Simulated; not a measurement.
## TiO2 (I4_1/amd): the host for defect calculations

Aim: the runs on the perfect crystal TiO2 (I4_1/amd) that a defect calculation needs first.

Program: an electronic-structure code. Level of theory: plane-wave PAW DFT, r2SCAN; relaxation of the host's cell and atoms; PAW set soft_1, in the first sound run; inputs show where later runs differ. Results are calculated unless marked as measured.

**Measured values to reproduce.**

“Preparation of hydrogen, fluorine and chlorine doped and co-doped titanium dioxide photocatalysts: a theoretical and experimental approach” (2021, pmc:7952686) quotes from earlier work for TiO2, anatase (single crystal, quoted from earlier work): lattice constant a (a = b, tetragonal cell) 3.782 Å [literature value quoted in the paper's theory part]; lattice constant c (c, tetragonal cell) 9.502 Å [literature value quoted in the paper's theory part].

For TiO2, anatase (commercial powder, mean particle diameter 126 nm, hand pressed, 300 K), “Part I: determination of a structure/property transformation mechanism responsible for changes in the point of zero change of anatase titania with decreasing particle size” (2024, pmc:11477903) gives, by UV-VIS-NIR reflection spectroscopy: band gap (indirect optical gap from reflection cut-off wavelength, 126 nm …) 3.293 eV [Gap from reflection cut-off wavelength, not a Tauc fit; hand-pressed powder; same powder …].

### 1. Starting point

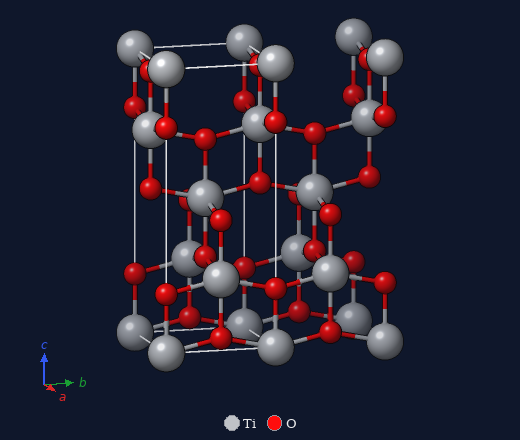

The cell as given, slightly off an axis (titanium light grey, oxygen red). 1×2×1 cells are drawn. This picture shows the conventional cell, with its axes. Some periodic images of atoms are drawn too.

### 2. Host cell relaxation

Lattice and positions are set free, within the symmetry that the program keeps.

cell/input.yaml reads:

```yaml
crystal:
  lattice:
    - [-1.8912698, 1.8912698, 4.8075108]
    - [1.8912698, -1.8912698, 4.8075108]
    - [1.8912698, 1.8912698, -4.8075108]
  atoms:
    - { symbol: Ti, position: [0.0, 0.0, 0.0] }
    - { symbol: Ti, position: [0.75, 0.25, 0.5] }
    - { symbol: O, position: [0.95715212, 0.45715212, 0.5] }
    - { symbol: O, position: [0.20715212, 0.20715212, 0.0] }
    - { symbol: O, position: [0.54284788, 0.04284788, 0.5] }
    - { symbol: O, position: [0.79284788, 0.79284788, 0.0] }
basis:
  ecutwfc: 500
  xc_grid: 2
hamiltonian:
  xc: r2scan
  pseudopotentials: { kind: paw, paw: { folder: soft_1 } }
kpoints:
  mp_grid: { grid: [10, 10, 10] }
scf:
  occupations: { method: fixed }
  max_iter: 100
relax:
  f_tol: 0.005
  max_steps: 60
  cell: {}
output:
  forces: true
  stress: true
checkpoint:
  write: "../cell.run"
  compress: false
  write_wavefunctions: false
  write_every: 100000
```

On the command line:

```sh
> dft run input.yaml --threads 32 --pin off --max-ram 131891MiB --backend cuda --events-out ev --progress --plain --runs-dir out
```

Numbers of over 12 decimals in the logs are rounded to 6 here.

What it wrote:

```text
[... repeated set-up lines and file paths are left out, and long positions are rounded to six places ...]
basis.fft_grid_basis auto: the FFT boxes are laid along the combinations [[1, 0, 1], [0, 1, 1], [0, 0, 1]] of the cell's own vectors, 3.783, 3.783 and 5.501 Å long. The dense box has 30×30×45 points. [...]
Engine: dft, aarch64-unknown-linux-gnu
Pseudopotentials: kind: paw
Pseudopotential: Ti, paw, valence charge 12, recommended cutoff 500 eV (meta_gga), soft_1/Ti.paw
Pseudopotential: O, paw, valence charge 6, recommended cutoff 500 eV (meta_gga), soft_1/O.paw
Functional definition: r2SCAN
  parameter k0 = 0.174
  parameter k1 = 0.065
  parameter a1 = 4.9479
  exchange = r2scan_x(k0 = k0, k1 = k1, a1 = a1)
  correlation = r2scan_c
[...]
Crystal: 6 atoms, lattice volume = 68.784 Å³
Basis set: ecut = 500 eV, 1701 PW (Γ), FFT grids on a1+a3, a2+a3, a3, exchange–correlation on 60×60×90 points (8 copies of the dense FFT grid, shifted against one another)
Bands: 30, of which v1, the nominal top of the filled ones, is band 24 counted from 1 (23 counted from 0)
Symmetry: 16 space group operations
Space group: I41/amd (ITA 141), of the structure as read, at distance tolerance 4.1e-5 Å
k-points: 102 of 1000
Non-local potential: Ti, projectors of the file, l = 0: 3, l = 1: 2, l = 2: 3, l = 3: 1
Non-local potential: O, projectors of the file, l = 0: 2, l = 1: 2, l = 2: 1
PAW form: soft (Blöchl's): semilocal exchange-correlation on the pseudo side does not see the compensation charge
PAW frozen core: Ti, regenerated for the run's functional (the file was generated under x = pbe(κ = 0.804, μ = 0.219515), c = pbe(β = 0.066725))
PAW frozen core: O, regenerated for the run's functional (the file was generated under x = pbe(κ = 0.804, μ = 0.219515), c = pbe(β = 0.066725))
PAW one-centre angular grid: Ti, 590 points (default); XC on 160 Gauss nodes
PAW one-centre angular grid: O, 302 points (default); XC on 160 Gauss nodes
Initial density: superposition of atomic densities (chi_scale 0.1, normalization cell, long waves kept (reshape's long-wave potential 0.00 eV rms))
Initial wavefunctions: pseudopotential atomic-orbital guess
[...]
Functional: x = r2scan, c = r2scan; τ floored in thin density (d = 2e-4 eV/Å³)
SCF iter   1: F=—  HF=-7292.790080 eV  |Δ(HF+E_count)|=         —  Δρ=7.72e-2  dr2=4.35e0  dr2_τ=7.07e-1  Hψ=10350
preconditioner: auto → none  [insulator: Δε(μ)=3.128 eV  Ē_g=10.842 eV  n_scr=14 (ndim 8)  ℏωp=25.3 eV  f_vac=0.000  ε∞_Penn≈6.5]
SCF iter   2: F=—  HF=-7293.209637 eV  |Δ(HF+E_count)|=   4.20e-1  Δρ=8.63e-2  dr2=4.32e0  dr2_τ=5.23e-1  Hψ=6546
[...]
SCF iter   4: F=—  HF=-7292.644389 eV  |Δ(HF+E_count)|=   1.27e-2  Δρ=1.02e-2  dr2=6.15e-2  dr2_τ=2.17e-3  Hψ=4262
automatic band count: iteration 4 solves 28 bands in place of 30: the levels show a gap, and the empty bands left out lie too high to hold charge; the band table lists the bands solved (type scf.n_extra_bands for more)
SCF iter   5: F=—  HF=-7292.657189 eV  |Δ(HF+E_count)|=   1.28e-2  Δρ=1.60e-3  dr2=6.20e-4  dr2_τ=1.61e-4  Hψ=4596
[...]
SCF iter   8: F=-7292.658068 eV  HF=-7292.658068 eV  |Δ(HF+E_count)|=   3.02e-7  Δρ=6.20e-6  dr2=1.31e-8  dr2_τ=2.65e-9  Hψ=12726
SCF 1 converged in 8 iterations: F = -7292.658068 eV  dr2 = 1.31e-8
  greatest PAW one-centre occupation: 1.000 electrons in one spin orbital (limit 2), on the Ti atom at site 1 (counted from 0), in its partial waves of l = 0
relax step   1: F+E_penalty+E_count = -7292.65806804 eV  Δ(F+E_penalty+E_count) = +0.000e0 eV  max|allowed force component| = 4.050e-2 eV/Å  Δτ_max = 0.0000 Å  P = -1.137 GPa  Ω = 68.784 Å³  (8 SCF iters, dr2 threshold 1.00e-7 eV, accepted)
[... the SCF cycles and remarks between the steps are left out from here to the last step ...]
relax step   2: F+E_penalty+E_count = -7292.65942803 eV  Δ(F+E_penalty+E_count) = -1.360e-3 eV  max|allowed force component| = 1.492e-2 eV/Å  Δτ_max = 0.0000 Å  P = -0.326 GPa  Ω = 68.536 Å³  energy of the carried Pulay correction = +1.951e-4 eV  (5 SCF iters, dr2 threshold 6.00e-7 eV, accepted)
relax step   3: F+E_penalty+E_count = -7292.65962449 eV  Δ(F+E_penalty+E_count) = -1.965e-4 eV  max|allowed force component| = 1.599e-3 eV/Å  Δτ_max = 0.0001 Å  P = +0.009 GPa  Ω = 68.434 Å³  energy of the carried Pulay correction = +2.749e-4 eV  (5 SCF iters, dr2 threshold 5.24e-7 eV, accepted)
[...]
iter 1 solved again at ethr=4.50e-8 eV; its pass at ethr=3.10e-3 eV (dr2=2.16e-5 eV) is discarded
SCF iter   1: F=—  HF=-7292.659047 eV  |Δ(HF+E_count)|=         —  Δρ=1.92e-5  dr2=3.01e-8  dr2_τ=1.09e-7  Hψ=18927
[...]
SCF iter   2: F=—  HF=-7292.659339 eV  |Δ(HF+E_count)|=   2.92e-4  Δρ=9.70e-6  dr2=7.93e-9  dr2_τ=8.25e-9  Hψ=5110
SCF iter   3: F=—  HF=-7292.659339 eV  |Δ(HF+E_count)|=   1.84e-8  Δρ=4.92e-6  dr2=1.53e-8  dr2_τ=1.25e-9  Hψ=4488
SCF iter   4: F=—  HF=-7292.659339 eV  |Δ(HF+E_count)|=   2.76e-9  Δρ=8.21e-7  dr2=2.00e-10  dr2_τ=7.30e-11  Hψ=4488
SCF iter   5: F=-7292.659339 eV  HF=-7292.659339 eV  |Δ(HF+E_count)|=  5.73e-11  Δρ=1.23e-7  dr2=4.15e-12  dr2_τ=1.23e-12  Hψ=12957
SCF 4 converged in 5 iterations: F = -7292.659339 eV  dr2 = 4.15e-12
relax step   4: F+E_penalty+E_count = -7292.65933929 eV  Δ(F+E_penalty+E_count) = +2.852e-4 eV  max|allowed force component| = 1.572e-3 eV/Å  Δτ_max = 0.0000 Å  P = +0.011 GPa  Ω = 68.434 Å³  stress off target by 4.26e-2 GPa  SCF on the basis re-selected at this cell (its energy is not comparable with the rows above)  (5 SCF iters)
basis re-selected at this cell: Δ(F+E_penalty+E_count) = +2.852e-4 eV, ΔP = +0.002 GPa vs the last step (what re-selecting the basis moved, of the pressure what is left beyond the Pulay correction that the steps carried, after the strain that the cell walked [...]
SCF converged after 5 iterations
Free energy (F): -7292.659339 eV
Harris-Foulkes:  -7292.659339 eV  (|F-HF|=2.73e-12)
Internal energy: -7292.659339 eV  (E = F + TS)
E sigma→0 (E₀):  -7292.659339 eV
Fermi energy:    6.819322 eV
--- Per-component energies (eV) ---
  E_band       = -511.526548
  E_kinetic    = 1237.215415
  E_local      = -3680.625685  (includes V_loc(G=0)·N_el)
  E_nonlocal   = 317.879988
  E_hartree    = 1415.361100
  E_xc         = -511.569910
  E_vxc        = -735.440784  (∫ρ·V_xc dr)
  E_paw        = -2754.286045  (= ΣΔE_a)
  E_vpaw       = -528.600379  (= ΣTr[D̂ρ^β])
  E_aug_tail   = 0.001071  (compensation charges beyond the density's cutoff)
  E_vtau       = 47.321660  (kinetic-family band-sum trace: ∫τ·v_τ [+ j·A + Jᵃ·Aᵃ] dr)
  E_ewald      = -3316.000596
  E_core_change = -0.634677  (= ΣΔE_core)
  E_smearing   = -0.000000  (= −TS)
  E_closure    = -0.000000  (closes the sum)
  Σ components = -7292.659339   (vs F -7292.659339, Δ=0.00e0)
--- Forces (eV/Å), atoms counted from 1 ---
  atom   1  Ti    -0.00000000     0.00000000     0.00000000
  atom   2  Ti    -0.00000000     0.00000000     0.00000000
  atom   3  O     -0.00000000     0.00000000    -0.00157188
  atom   4  O      0.00000000    -0.00000000    -0.00157188
  atom   5  O     -0.00000000    -0.00000000     0.00157188
  atom   6  O     -0.00000000    -0.00000000     0.00157188
  max |Σ_I F_I| component: 2.60e-18 eV/Å
--- Stress (GPa, compression-positive) ---
        0.037964       0.000000      -0.000000
        0.000000       0.037964      -0.000000
        0.000000       0.000000      -0.042601
  P = ⅓ Tr σ = 0.0111 GPa (0.111 kbar)
--- Band table (eV; the first three rows and the last of 102) ---
  k-point 0: bands = ["-51.7614", "-51.7029", "-27.1617", "-26.9220", "-26.9220", "-26.8534", "-26.8534", "-26.7665", "-11.8275", [... rest cut ...]
  k-point 1: bands = ["-51.7596", "-51.7040", "-27.1611", "-26.9414", "-26.9290", "-26.8643", "-26.8536", "-26.7628", "-11.7305", [... rest cut ...]
--- Relaxed structure (3 steps of the walk, 3 accepted, 1 SCFs on fresh bases) ---
  F+E_penalty+E_count = -7292.65933929 eV   max|allowed force component| = 1.572e-3 eV/Å   (the final SCF, on the basis selected at the relaxed cell)
  cell:  # Å, volume = 68.4345 Å³
    - [-1.888614, 1.888614, 4.796547]
    - [1.888614, -1.888614, 4.796547]
    - [1.888614, 1.888614, -4.796547]
  atoms:
    - { symbol: Ti, position: [0, 0, 0] }
    - { symbol: Ti, position: [0.75, 0.25, 0.5] }
    - { symbol: O, position: [0.957160, 0.457160, 0.500000] }
    - { symbol: O, position: [0.207160, 0.207160, 0] }
    - { symbol: O, position: [0.542840, 0.042840, 0.5] }
    - { symbol: O, position: [0.792840, 0.792840, 0] }
```

The job ended after 2.7 s (1 × NVIDIA GB200 with 32 threads of Arm Neoverse V2, shared host; peak memory 1.1 GiB).

Step by step:

```
step  energy less that of the first step (eV)  largest force component (eV/Å)  pressure (GPa)  volume (Å³)
   1                                   0.0000                          0.0405           -1.14        68.78
   2                                  -0.0014                          0.0149           -0.33        68.54
   3                                  -0.0016                          0.0016            0.01        68.43
  4*                                  -0.0013                          0.0016            0.01        68.43
```

Relaxation steps marked * repeat the geometry before them on a plane-wave basis chosen anew for their cell, so energy and pressure can jump there.

The run keeps the 16 symmetry operations that it works with, so distortions that break them were not tested.

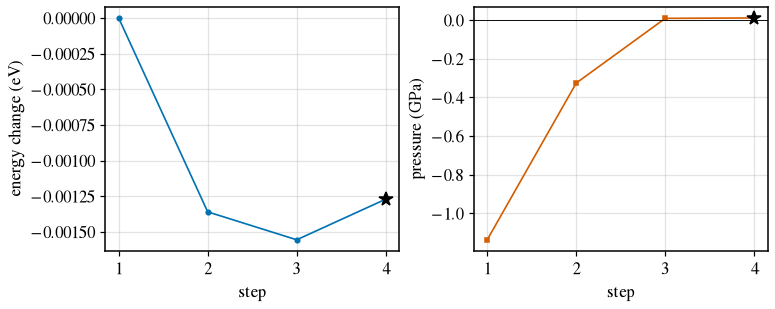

Energy and pressure along the relaxation. Stars mark steps on a basis chosen anew.

```csv
"conventional cell, symmetrised",before,after,change
a (Å),3.783,3.777,-0.1 %
b (Å),3.783,3.777,-0.1 %
c (Å),9.615,9.593,-0.2 %
volume (Å³/atom),11.46,11.41,-0.5 %
```

Numbers from this step:

```
pressure : 0.01111 GPa
```

The relaxation ends with a largest force component of 0.0016 eV/Å and a pressure of 0.01 GPa.

### 3. Dielectric tensors of the host

The response to a uniform electric field gives the electronic dielectric tensor.

This step: plane-wave PAW DFPT, PBEsol; dielectric tensors, Born charges and zone-centre modes of the host; PAW set soft_1.

eps/input.yaml reads:

```yaml
crystal:
  lattice:
    - [-1.8886139071, 1.8886139071, 4.7965469208]
    - [1.8886139071, -1.8886139071, 4.7965469208]
    - [1.8886139071, 1.8886139071, -4.7965469208]
  atoms:
    - { symbol: Ti, position: [0.0, 0.0, 0.0] }
    - { symbol: Ti, position: [0.75, 0.25, 0.5] }
    - { symbol: O, position: [0.9571603797, 0.4571603797, 0.5] }
    - { symbol: O, position: [0.2071603797, 0.2071603797, 0.0] }
    - { symbol: O, position: [0.5428396203, 0.0428396203, 0.5] }
    - { symbol: O, position: [0.7928396203, 0.7928396203, 0.0] }
basis:
  ecutwfc: 420
hamiltonian:
  xc: pbesol
  pseudopotentials: { kind: paw, paw: { folder: soft_1 }, xc_functional: pbe }
kpoints:
  mp_grid: { grid: [9, 9, 9] }
scf:
  occupations: { method: fixed }
  max_iter: 100
phonons:
  method: dfpt
  dielectric: true
  rigid_motions: translations
```

What it wrote:

```text
[...]
Crystal: 6 atoms, lattice volume = 68.434 Å³
Basis set: ecut = 420 eV, 1317 PW (Γ), exchange–correlation on 80×80×80 points (8 copies of the dense FFT grid, shifted against one another)
Bands: 30, of which v1, the nominal top of the filled ones, is band 24 counted from 1 (23 counted from 0)
Symmetry: 16 space group operations
k-points: 365 of 729 (irreducible under 1 space group operation, time reversal used)
[...]
SCF iter   1: F=—  HF=-7200.070294 eV  |Δ(HF+E_count)|=         —  Δρ=5.36e-2  dr2=2.13e0  Hψ=35877
[...]
SCF iter   2: F=—  HF=-7199.817006 eV  |Δ(HF+E_count)|=   2.53e-1  Δρ=4.31e-2  dr2=8.65e-1  Hψ=20944
[...]
SCF iter  10: F=-7199.750091 eV  HF=-7199.750091 eV  |Δ(HF+E_count)|=   1.81e-9  Δρ=3.41e-7  dr2=4.62e-11  Hψ=71048
SCF 1 converged in 10 iterations: F = -7199.750091 eV  dr2 = 4.62e-11
[...]
the response reads at least the filled bands of the reference SCF and the lowest empty band at each k-point, and that SCF's band table does not vouch for those bands. The notice of the band table in this run's record says why
[...]
NSCF: frozen V_eff on 1 k-points
[...]
NSCF: frozen V_eff on 75 k-points, pencils in batches of 32, up to order 120
[...]
DFPT response loops at q = (0, 0, 0) (fractional): preconditioner auto → Resta (q_TF=auto, 2.572 Å⁻¹)  ε∞=5.3 (no band partly filled); β = 1.00, the filter's whole step (`scf.mixing.beta` (0.50) is not read by the response loops at its default; [...]
[...]
DFPT response loops at Γ: preconditioner auto → Resta (q_TF=auto, 2.572 Å⁻¹)  ε∞=5.3 (no band partly filled); β = 1.00, the filter's whole step (`scf.mixing.beta` (0.50) is not read by the response loops at its default; [...]
── the response to a field inside a basis, on 10×10×10 k-points: an SCF that follows is theirs, and a resumed run solves both again ──
[...]
Bands: 25, of which v1, the nominal top of the filled ones, is band 24 counted from 1 (23 counted from 0)
k-points: 99 of 1000
[...]
Eigensolver: Dense (99 Hₖ)
SCF iter   1: F=—  HF=-7199.733375 eV  |Δ(HF+E_count)|=         —  Δρ=2.76e-4  dr2=1.15e-5
[...]
SCF iter   4: F=-7199.733379 eV  HF=-7199.733378 eV  |Δ(HF+E_count)|=   2.24e-6  Δρ=1.40e-5  dr2=5.93e-8
SCF 1 converged in 4 iterations: F = -7199.733379 eV  dr2 = 5.93e-8
[...]
SCF converged after 10 iterations
Free energy (F): -7199.750091 eV
[...]
Internal energy: -7199.750091 eV  (E = F + TS)
E sigma→0 (E₀):  -7199.750091 eV
Fermi energy:    7.077819 eV
[...]
--- Band table (eV; the first three rows and the last of 365) ---
[...]
--- Phonons (Γ-DFPT): 5 representative perturbations + reference (Σ response iterations 29) ---
  k mesh reduced under 1 symmetry operation, with k and −k counted as one. Each operation leaves every solved perturbation unchanged. A smaller set is not considered because the run solves the response to a homogeneous field
  ASR residual: 1.648e-4 → 0.000e0 eV/Å²; symmetrization residual: 3.228e-10 eV/Å²
  ASR residual per site (eV/Å²): 1.65e-4 1.65e-4 1.27e-4 1.27e-4 1.27e-4 1.27e-4
  Γ frequencies (cm⁻¹): 0.00 0.00 0.00 127.71 127.71 172.10 172.10 223.19 223.19 321.15 368.24 408.82 408.82 484.96 506.99 532.79 610.92 610.92
  ε∞ (high-frequency dielectric tensor):
        6.863646     0.000000    -0.000000
        0.000000     6.863646    -0.000000
       -0.000000    -0.000000     6.300011
  ε⁰ (static dielectric tensor: ions relaxed, cell fixed):
       65.678789     0.000000    -0.000000
        0.000000    65.678789    -0.000000
       -0.000000    -0.000000    30.221433
  ε⁰ − ε∞ (ionic part):
       58.815143     0.000000    -0.000000
        0.000000    58.815143    -0.000000
       -0.000000    -0.000000    23.921423
  softest optical mode at Γ: 127.71 cm⁻¹; the repairs (sum rule, projections) moved no ω² at Γ by more than (1.47 cm⁻¹)²
  Born effective charges Z* (e; rows j = field, columns β = displacement):
    site 0:
         6.54303    0.00000    0.00000
         0.00000    6.54303    0.00000
         0.00000   -0.00000    5.73606
    site 1:
         6.54303   -0.00000   -0.00000
        -0.00000    6.54303    0.00000
         0.00000    0.00000    5.73606
    site 2:
        -5.43404   -0.00000   -0.00000
         0.00000   -1.10899   -0.00000
         0.00000    0.00000   -2.86803
    site 3:
        -1.10899    0.00000   -0.00000
         0.00000   -5.43404   -0.00000
        -0.00000    0.00000   -2.86803
    site 4:
        -1.10899    0.00000    0.00000
         0.00000   -5.43404   -0.00000
        -0.00000   -0.00000   -2.86803
    site 5:
        -5.43404   -0.00000   -0.00000
         0.00000   -1.10899    0.00000
         0.00000   -0.00000   -2.86803
  Z* charge neutrality: 5.664e-3 e pre-enforcement
  solved inside a basis spanned on kpoints, on 10×10×10 k-points, its susceptibility summed on 10×10×14: ε∞ is read to err by 2.2e-2, Z* by 2.4e-2 e (field_mesh: kpoints solves on kpoints); Z* is corrected for what the basis lacks
  optical modes at Γ without the LO–TO term, one row a degenerate level:
      ω (cm⁻¹)  modes    IR ((D/Å)²/amu)
        127.71      2             0.0000
        172.10      2             0.0000
        223.19      2           157.4636
        321.15      1            79.1621
        368.24      1             0.0000
        408.82      2           102.4900
        484.96      1             0.0000
        506.99      1             0.0000
        532.79      1             0.0000
        610.92      2             0.0000
  optical modes at Γ + LO–TO along q̂ = [1.0000, 0.0000, 0.0000]:
      ω (cm⁻¹)  modes    IR ((D/Å)²/amu)
        127.71      2             0.0000
        172.10      2             0.0000
        223.19      1            78.7318
[...]
optical modes at Γ + LO–TO along q̂ = [0.0000, 1.0000, 0.0000]:
      ω (cm⁻¹)  modes    IR ((D/Å)²/amu)
[...]
610.92      2             0.0000
        831.88      1           128.6800
  optical modes at Γ + LO–TO along q̂ = [0.0000, 0.0000, 1.0000]:
      ω (cm⁻¹)  modes    IR ((D/Å)²/amu)
        127.71      2             0.0000
        172.10      2             0.0000
        223.19      2           157.4636
        368.24      1             0.0000
        408.82      2           102.4900
        484.96      1             0.0000
        506.99      1             0.0000
        532.79      1             0.0000
        610.92      2             0.0000
        703.39      1            79.1621
```

Wall time 14 s (1 × NVIDIA GB200 with 32 threads); peak memory 3.8 GiB; 2.8 min of CPU time.

Electronic dielectric tensor:

```
6.86 0.00 0.00
0.00 6.86 0.00
0.00 0.00 6.30
```

Static dielectric tensor:

```
65.68  0.00  0.00
 0.00 65.68  0.00
 0.00  0.00 30.22
```

The principal values of the electronic dielectric tensor are 6.30, 6.86 and 6.86. The principal values of the static dielectric tensor are 30.22, 65.68 and 65.68.

(Continued in part 2 of 2.)

[Logs are printed without paths, hosts, clocks, repeated set-up lines and the standing remarks that a program may print on its own settings, such as how far it seeks lower states.]

[Hosts, paths, dates, database ids (printed as entryN), source tags and the programs' standing remarks are cut or masked in the printed files.]

[Runs of the host that timed out are not shown.]

[For some hosts the program warned that the k-mesh of the response run may be too coarse for force constants and the static dielectric constant; such warnings are not always shown.]
